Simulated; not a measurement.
**Run report: LaC$_{53}$, field-gradient calculation (part 1 of 3)**

System: LaC$_{53}$ (defect cell, 54 atoms in the cell).
Method: DFT, PBE, plane waves, PAW, spin-polarised.

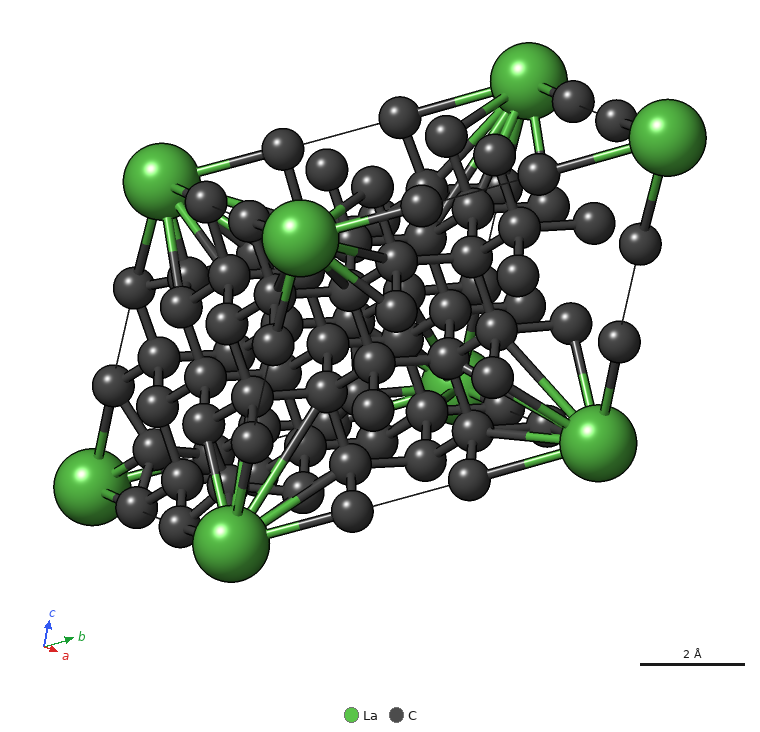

**Figure 1.** The structure as given in the input (ball-and-stick view of the cell of the calculation, seen slightly off an axis).

## The input
```yaml
crystal:
  lattice:
    - [0.0, 5.35011, 5.35011]
    - [5.35011, 0.0, 5.35011]
    - [5.35011, 5.35011, 0.0]
  atoms:
    - { symbol: La, position: [0.0070347204, 0.0070347204, 0.0070347204], spin: 1.0 }
    - { symbol: C, position: [0.0030781957, 0.0030781957, 0.3393025829] }
    - { symbol: C, position: [0.0005657516, 0.0005657516, 0.6596573689] }
    - { symbol: C, position: [0.0030781957, 0.3393025829, 0.0030781957] }
    - { symbol: C, position: [-0.0012446785, 0.3345055086, 0.3345055086] }
    - { symbol: C, position: [0.0018838924, 0.3355569695, 0.6590274669] }
    - { symbol: C, position: [0.0005657516, 0.6596573689, 0.0005657516] }
    - { symbol: C, position: [0.0018838924, 0.6590274669, 0.3355569695] }
    - { symbol: C, position: [-0.0002537978, 0.6660824631, 0.6660824631] }
    - { symbol: C, position: [0.3393025829, 0.0030781957, 0.0030781957] }
    - { symbol: C, position: [0.3345055086, -0.0012446785, 0.3345055086] }
    - { symbol: C, position: [0.3355569695, 0.0018838924, 0.6590274669] }
    - { symbol: C, position: [0.3345055086, 0.3345055086, -0.0012446785] }
    - { symbol: C, position: [0.333883176, 0.333883176, 0.333883176] }
    - { symbol: C, position: [0.3337299264, 0.3337299264, 0.6662999723] }
    - { symbol: C, position: [0.3355569695, 0.6590274669, 0.0018838924] }
    - { symbol: C, position: [0.3337299264, 0.6662999723, 0.3337299264] }
    - { symbol: C, position: [0.3332383782, 0.6661549112, 0.6661549112] }
    - { symbol: C, position: [0.6596573689, 0.0005657516, 0.0005657516] }
    - { symbol: C, position: [0.6590274669, 0.0018838924, 0.3355569695] }
    - { symbol: C, position: [0.6660824631, -0.0002537978, 0.6660824631] }
    - { symbol: C, position: [0.6590274669, 0.3355569695, 0.0018838924] }
    - { symbol: C, position: [0.6662999723, 0.3337299264, 0.3337299264] }
    - { symbol: C, position: [0.6661549112, 0.3332383782, 0.6661549112] }
    - { symbol: C, position: [0.6660824631, 0.6660824631, -0.0002537978] }
    - { symbol: C, position: [0.6661549112, 0.6661549112, 0.3332383782] }
    - { symbol: C, position: [0.6662140335, 0.6662140335, 0.6662140335] }
    - { symbol: C, position: [0.1142630361, 0.1142630361, 0.1142630361] }
    - { symbol: C, position: [0.0821840023, 0.0821840023, 0.4197951007] }
    - { symbol: C, position: [0.1051036493, 0.1051036493, 0.6777243239] }
    - { symbol: C, position: [0.0821840023, 0.4197951007, 0.0821840023] }
    - { symbol: C, position: [0.0824833586, 0.4179663677, 0.4179663677] }
    - { symbol: C, position: [0.0853245907, 0.4143938205, 0.7502436433] }
    - { symbol: C, position: [0.1051036493, 0.6777243239, 0.1051036493] }
    - { symbol: C, position: [0.0853245907, 0.7502436433, 0.4143938205] }
    - { symbol: C, position: [0.0840389682, 0.7493292715, 0.7493292715] }
    - { symbol: C, position: [0.4197951007, 0.0821840023, 0.0821840023] }
    - { symbol: C, position: [0.4179663677, 0.0824833586, 0.4179663677] }
    - { symbol: C, position: [0.4143938205, 0.0853245907, 0.7502436433] }
    - { symbol: C, position: [0.4179663677, 0.4179663677, 0.0824833586] }
    - { symbol: C, position: [0.4167871157, 0.4167871157, 0.4167871157] }
    - { symbol: C, position: [0.4167561104, 0.4167561104, 0.7498915785] }
    - { symbol: C, position: [0.4143938205, 0.7502436433, 0.0853245907] }
    - { symbol: C, position: [0.4167561104, 0.7498915785, 0.4167561104] }
    - { symbol: C, position: [0.4147693683, 0.7496595012, 0.7496595012] }
    - { symbol: C, position: [0.6777243239, 0.1051036493, 0.1051036493] }
    - { symbol: C, position: [0.7502436433, 0.0853245907, 0.4143938205] }
    - { symbol: C, position: [0.7493292715, 0.0840389682, 0.7493292715] }
    - { symbol: C, position: [0.7502436433, 0.4143938205, 0.0853245907] }
    - { symbol: C, position: [0.7498915785, 0.4167561104, 0.4167561104] }
    - { symbol: C, position: [0.7496595012, 0.4147693683, 0.7496595012] }
    - { symbol: C, position: [0.7493292715, 0.7493292715, 0.0840389682] }
    - { symbol: C, position: [0.7496595012, 0.7496595012, 0.4147693683] }
    - { symbol: C, position: [0.7494981329, 0.7494981329, 0.7494981329] }
magnetization:
  spin_polarized: true
kpoints:
  mp_grid: { grid: [3, 3, 3] }
scf:
  occupations: { method: fermi_dirac, width: 0.01 }
hamiltonian:
  xc: pbe
  pseudopotentials: { kind: paw }
output:
  forces: true
  stress: true
  populations: true
  efg: { quadrupole_moments_barn: { La: 0.206 }, contact_densities: true }
  write_density: true
  write_potential: true
  elf: true
  volumetric_format: npy
basis:
  ecutwfc: "33.1 Ry"
```

Launched with:
```bash
dft run input.yaml --threads 4 --pin off --max-ram 8192MiB --backend cpu --events-out ev --progress --plain --runs-dir out
```

## What the program printed
```
La: projections on atomic orbitals take those of the free atom [Kr 4d10] 4f0 5s2 5p6 5d1 6s2, of charge +0.00 (hamiltonian.pseudopotentials.projection_atoms); the dataset's partial waves leave at most 1.9e-5 of an orbital's norm unspanned inside its sphere
La: output.efg is read without spin–orbit coupling, which moves field gradients at and beside such atoms by some per cent and up to a factor of two; PAW files take it under magnetization.noncollinear and magnetization.spin_orbit
Engine: dft, x86_64-unknown-linux-gnu
Pseudopotentials: kind: paw
Pseudopotential: La, paw, valence charge 11, recommended cutoff 420 eV (normal), La.paw
Pseudopotential: C, paw, valence charge 4, recommended cutoff 420 eV (normal), C.paw
Functional definition: PBE
  parameter kappa = 0.804
  parameter beta = 0.06672455060314922
  exchange = pbe_x(kappa = kappa, mu = beta*pi^2/3)
  correlation = pbe_c(beta = beta)
Crystal: 54 atoms, lattice volume = 306.280 Å³
Basis set: ecut = 450.3484423711014 eV, 6615 PW (Γ), exchange–correlation on 108×108×108 points (8 copies of the dense FFT grid, shifted against one another)
Bands: 166, of which v1, the nominal top of the filled ones, is band 112 counted from 1 (111 counted from 0)
Symmetry: 6 space group operations
Space group: R3m (ITA 160), of the structure as read, at distance tolerance 6.7e-5 Å
Magnetic group: BNS 160.65 (UNI 1295), of the structure as read, at distance tolerance 6.7e-5 Å
k-points: 6 of 27 (time reversal used)
Non-local potential: La, projectors of the file, l = 0: 3, l = 1: 2, l = 2: 2, l = 3: 3
Non-local potential: C, projectors of the file, l = 0: 2, l = 1: 2, l = 2: 1
PAW form: soft (Blöchl's): semilocal exchange-correlation on the pseudo side does not see the compensation charge
PAW one-centre angular grid: La, 590 points (default); XC on 64 Gauss nodes
PAW one-centre angular grid: C, 110 points (default); XC on 64 Gauss nodes
Initial density: superposition of atomic densities (chi_scale 0.1, normalization cell, long waves kept (reshape's long-wave potential 0.06 eV rms))
Starting moments: Σ|m| = 1 μB on 1 of 54 sites
Initial wavefunctions: pseudopotential atomic-orbital guess
Functional: x = pbe(κ = 0.804, μ = 0.2195149727645171), c = pbe(β = 0.06672455060314922)
SCF iter   1: F=—  HF=-19547.604472 eV  |F-HF|=—  |Δ(HF+E_count)|=         —  Δρ=8.58e-2 (↑8.50e-2 ↓8.58e-2)  dr2=1.43e2  dr2_m=3.60e-2  M=0.340 μB ∫|m|=0.388 μB  β_m=0.30  ethr=3.10e-3  ⟨swp⟩=6.0  Hψ=8083  notcnv=0  defer=263
Mixer restart at iter 1: flushing history
preconditioner: auto → Kerker (q_TF=auto, 2.588 Å⁻¹)  [metal: Δε(μ)=0.022 eV  Ē_g=15.932 eV  σ=0.010 eV  W_gap=0.43  n_scr=88 (ndim 8)  ℏωp=31.5 eV  f_vac=0.000  D(μ)=12.86/eV (n_scr^D=112)]
spin=Collinear: Kerker preconditioning applied to the charge; magnetization (m = ρ↑ − ρ↓) channel mixes plain (no charge-response kernel on spin).
SCF iter   2: F=—  HF=-19535.497000 eV  |F-HF|=—  |Δ(HF+E_count)|=    1.21e1  Δρ=5.87e-2 (↑5.79e-2 ↓5.87e-2)  dr2=5.15e1  dr2_m=4.26e-2  M=0.117 μB ∫|m|=0.148 μB  β_m=0.43  ethr=3.10e-3  ⟨swp⟩=4.0  Hψ=3853  notcnv=0  defer=567
preconditioner: auto → Resta (q_TF=auto, 2.588 Å⁻¹)  ε∞=4.7  [insulator: Δε(μ)=0.053 eV  Ē_g=16.385 eV  σ=0.010 eV  W_gap=0.51  n_scr=88 (ndim 8)  ℏωp=31.5 eV  f_vac=0.000  D(μ)=6.11/eV (n_scr^D=26)  ε∞_Penn≈4.7]
spin=Collinear: Resta preconditioning applied to the charge; magnetization (m = ρ↑ − ρ↓) channel mixes plain (no charge-response kernel on spin).
SCF iter   3: F=—  HF=-19525.292049 eV  |F-HF|=—  |Δ(HF+E_count)|=    1.02e1  Δρ=3.00e-2 (↑2.88e-2 ↓3.00e-2)  dr2=1.87e1  dr2_m=5.89e-3  M=0.107 μB ∫|m|=0.123 μB  β_m=0.49  ethr=3.10e-3  ⟨swp⟩=3.2  Hψ=3833  notcnv=0  defer=548
SCF iter   4: F=—  HF=-19521.233358 eV  |F-HF|=—  |Δ(HF+E_count)|=    4.06e0  Δρ=1.07e-2 (↑1.07e-2 ↓1.00e-2)  dr2=2.29e0  dr2_m=1.11e-3  M=0.092 μB ∫|m|=0.097 μB  β_m=0.64  ethr=3.10e-3  ⟨swp⟩=3.9  Hψ=3474  notcnv=0  defer=578
SCF iter   5: F=—  HF=-19520.898541 eV  |F-HF|=—  |Δ(HF+E_count)|=   3.35e-1  Δρ=3.29e-3 (↑3.29e-3 ↓3.05e-3)  dr2=1.17e-1  dr2_m=3.51e-4  M=0.094 μB ∫|m|=0.099 μB  β_m=0.81  ethr=1.03e-3  ⟨swp⟩=4.0  Hψ=2522  notcnv=0  defer=572
SCF iter   6: F=—  HF=-19520.926323 eV  |F-HF|=—  |Δ(HF+E_count)|=   2.78e-2  Δρ=1.14e-3 (↑1.10e-3 ↓1.14e-3)  dr2=2.30e-2  dr2_m=2.20e-6  M=0.096 μB ∫|m|=0.101 μB  β_m=0.70  ethr=5.27e-5  ⟨swp⟩=4.2  Hψ=3521  notcnv=0  defer=572
SCF iter   7: F=—  HF=-19520.923804 eV  |F-HF|=—  |Δ(HF+E_count)|=   2.52e-3  Δρ=4.57e-4 (↑4.53e-4 ↓4.57e-4)  dr2=3.56e-3  dr2_m=2.73e-6  M=0.097 μB ∫|m|=0.103 μB  β_m=0.73  ethr=1.03e-5  ⟨swp⟩=2.9  Hψ=2789  notcnv=0  defer=578
SCF iter   8: F=—  HF=-19520.923469 eV  |F-HF|=—  |Δ(HF+E_count)|=   3.35e-4  Δρ=1.78e-4 (↑1.78e-4 ↓1.50e-4)  dr2=4.50e-4  dr2_m=8.82e-7  M=0.098 μB ∫|m|=0.103 μB  β_m=0.76  ethr=1.59e-6  ⟨swp⟩=2.2  Hψ=2653  notcnv=0  defer=576
SCF iter   9: F=—  HF=-19520.923398 eV  |F-HF|=—  |Δ(HF+E_count)|=   7.01e-5  Δρ=7.04e-5 (↑7.04e-5 ↓5.70e-5)  dr2=6.04e-5  dr2_m=3.08e-7  M=0.098 μB ∫|m|=0.104 μB  β_m=0.86  ethr=2.02e-7  ⟨swp⟩=2.0  Hψ=3388  notcnv=0  defer=576
SCF iter  10: F=—  HF=-19520.923380 eV  |F-HF|=—  |Δ(HF+E_count)|=   1.85e-5  Δρ=1.17e-5 (↑1.17e-5 ↓8.72e-6)  dr2=1.05e-6  dr2_m=2.47e-8  M=0.098 μB ∫|m|=0.104 μB  β_m=0.87  ethr=2.71e-8  ⟨swp⟩=2.0  Hψ=3348  notcnv=0  defer=576
SCF iter  11: F=—  HF=-19520.923380 eV  |F-HF|=—  |Δ(HF+E_count)|=   2.81e-7  Δρ=2.33e-6 (↑2.29e-6 ↓2.33e-6)  dr2=2.66e-8  dr2_m=6.93e-9  M=0.098 μB ∫|m|=0.104 μB  β_m=0.85  ethr=4.72e-10  ⟨swp⟩=2.1  Hψ=3333  notcnv=0  defer=576
SCF iter  12: F=—  HF=-19520.923380 eV  |F-HF|=—  |Δ(HF+E_count)|=   4.67e-9  Δρ=1.14e-6 (↑9.88e-7 ↓1.14e-6)  dr2=1.51e-9  dr2_m=2.77e-9  M=0.098 μB ∫|m|=0.104 μB  β_m=0.93  ethr=1.19e-11  ⟨swp⟩=2.0  Hψ=3332  notcnv=0  defer=576
SCF iter  13: F=—  HF=-19520.923380 eV  |F-HF|=—  |Δ(HF+E_count)|=   4.39e-9  Δρ=5.58e-7 (↑5.58e-7 ↓5.41e-7)  dr2=6.36e-10  dr2_m=6.88e-10  M=0.098 μB ∫|m|=0.104 μB  β_m=0.96  ethr=1.00e-12  ⟨swp⟩=3.0  Hψ=3363  notcnv=0  defer=576
SCF iter  14: F=-19520.923380 eV  HF=-19520.923380 eV  |F-HF|=1.46e-11  |Δ(HF+E_count)|=   1.06e-9  Δρ=1.67e-7 (↑1.58e-7 ↓1.67e-7)  dr2=1.08e-10  dr2_m=4.39e-11  M=0.099 μB ∫|m|=0.104 μB  ethr=1.00e-12  ⟨swp⟩=15.7  Hψ=16361  notcnv=0
SCF 1 converged in 14 iterations: F = -19520.923380 eV  dr2 = 1.08e-10
  greatest PAW one-centre occupation: 0.968 electrons in one spin orbital (limit 2), on the La atom at site 0 (counted from 0), in its partial waves of l = 0
```

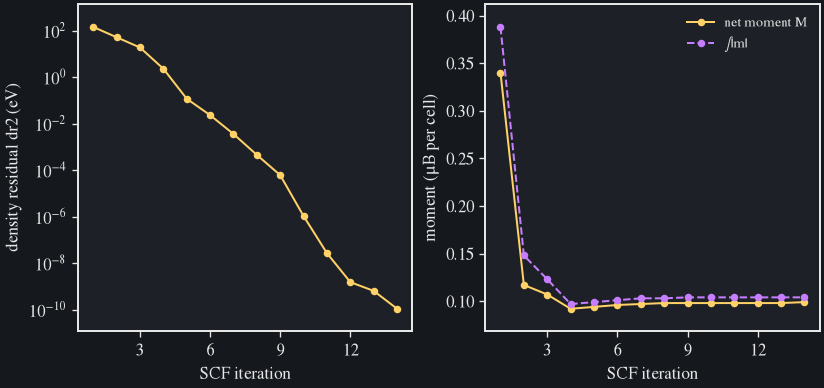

**Figure 2.** Convergence of the self-consistent field: density residual dr2 and magnetic moment against the SCF iteration. The residual falls at every step. The net moment goes from 0.3 to 0.1 μB per cell.

```
SCF converged after 14 iterations
Magnetization: 0.0985 μB (111.5493 up, 111.4507 down)
Absolute magnetization: 0.1047 μB (∫|ρ↑−ρ↓|, with the PAW one-centre terms)
Spin contamination: 0.0002 ħ² per cell (⟨S²⟩ above its minimum at these occupations)
Per-site moments (μB) at R_I (Å): [(0.006178375163673061, 0.8197600913130902), (0.00018383109862149977, 0.605895362166551), (0.0008630265040265537, 0.599440314496109), (0.00018383109862152937, 0.605895362166551), (0.00014784599753529107, 0.6341988941239934), (0.00029186213995748206, 0.6079768836418418), (0.0008630265040265078, 0.599440314496109), (0.00029186213995740444, 0.6079768836418418), (-6.21144236789214e-6, 0.63771519926744), (0.00018383109862149663, 0.605895362166551), (0.00014784599753527825, 0.6341988941239934), (0.000291862139957458, 0.6079768836418418), (0.00014784599753530543, 0.6341988941239934), (0.00039682879575947877, 0.6338003234968923), (-1.6230985994103335e-5, 0.6330457170047993), (0.0002918621399574124, 0.6079768836418418), (-1.6230985994187995e-5, 0.6330457170047993), (3.178028149902941e-5, 0.6333728890551235), (0.0008630265040265642, 0.599440314496109), (0.0002918621399574639, 0.6079768836418418), (-6.211442367830368e-6, 0.63771519926744), (0.00029186213995748315, 0.6079768836418418), (-1.6230985994110396e-5, 0.6330457170047993), (3.178028149910906e-5, 0.6333728890551235), (-6.211442367905732e-6, 0.63771519926744), (3.178028149902397e-5, 0.6333728890551235), (-5.789346958141382e-5, 0.6367066430483201), (0.013784772605427383, 0.605895362166551), (0.0007640400621384413, 0.6083025424452781), (0.004749466214092613, 0.599440314496109), (0.0007640400621384757, 0.6083025424452781), (0.0011055867614278882, 0.6143417363506773), (0.00016835336830441915, 0.6330457170047993), (0.004749466214092558, 0.599440314496109), (0.00016835336830436747, 0.6330457170047993), (-2.0607993906432553e-5, 0.6350431348892243), (0.0007640400621384332, 0.6083025424452781), (0.001105586761427856, 0.6143417363506773), (0.00016835336830438405, 0.6330457170047993), (0.0011055867614278808, 0.6143417363506773), (0.0001652312774964925, 0.6338003234968923), (5.831966594407494e-5, 0.6341988941239934), (0.00016835336830436427, 0.6330457170047993), (5.831966594402564e-5, 0.6341988941239934), (0.000434828720906456, 0.6333728890551235), (0.004749466214092604, 0.599440314496109), (0.00016835336830440967, 0.6330457170047993), (-2.0607993906382697e-5, 0.6350431348892243), (0.00016835336830441425, 0.6330457170047993), (5.8319665944067816e-5, 0.6341988941239934), (0.00043482872090651244, 0.6333728890551235), (-2.060799390646496e-5, 0.6350431348892243), (0.0004348287209064306, 0.6333728890551235), (6.647478874123347e-5, 0.6367066430483201)]
Free energy (F): -19520.923380 eV
Harris-Foulkes:  -19520.923380 eV  (|F-HF|=1.46e-11)
Internal energy: -19520.921556 eV  (E = F + TS)
E sigma→0 (E₀):  -19520.922468 eV
Entropy (-TS):   -0.001823 eV (-0.034 meV/atom)
Fermi energy:    16.653735 eV
```

Timing: the run behind this (54 atoms in its input) took 41 s (wall time) on 4 threads of Intel Xeon Platinum 8375C (Ice Lake), with a peak memory of 1.7 GiB. The host was shared, so the time is rough. The program was a development build.
